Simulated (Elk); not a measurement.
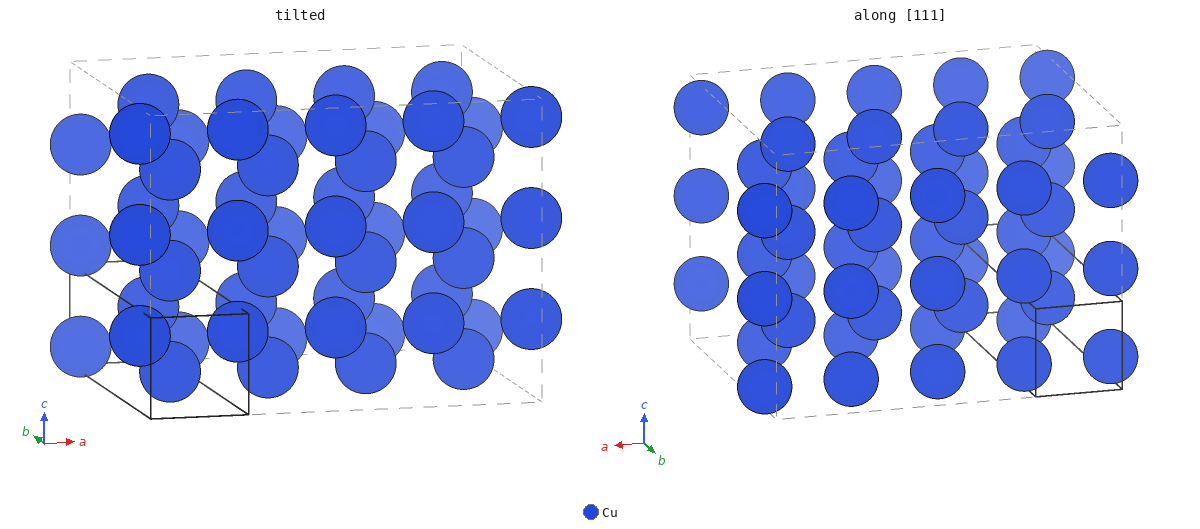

Spheres-only representation of a periodic structure, projected slightly off an axis and along [111]. The solid box is one conventional unit cell, and 4×1×3 cells are shown.

Explain the picture.

- The element is copper.
- Space group: Cmcm (No. 63). Lattice: base-centred orthorhombic.
- The cell holds four atoms.
- Cu is coordinated by ten Cu.

Starting structure: a structure listed in the Materials Project. Earlier steps of the study may have refined or changed the cell and positions. It was set up as input for a calculation with Elk.

Cost: the Elk run behind this (2 atoms in its input) lasted 91 s of wall time on one thread of Arm Neoverse N1. Command: `OMP_NUM_THREADS=1 elk`. The host was shared with other jobs, which can slow a run.
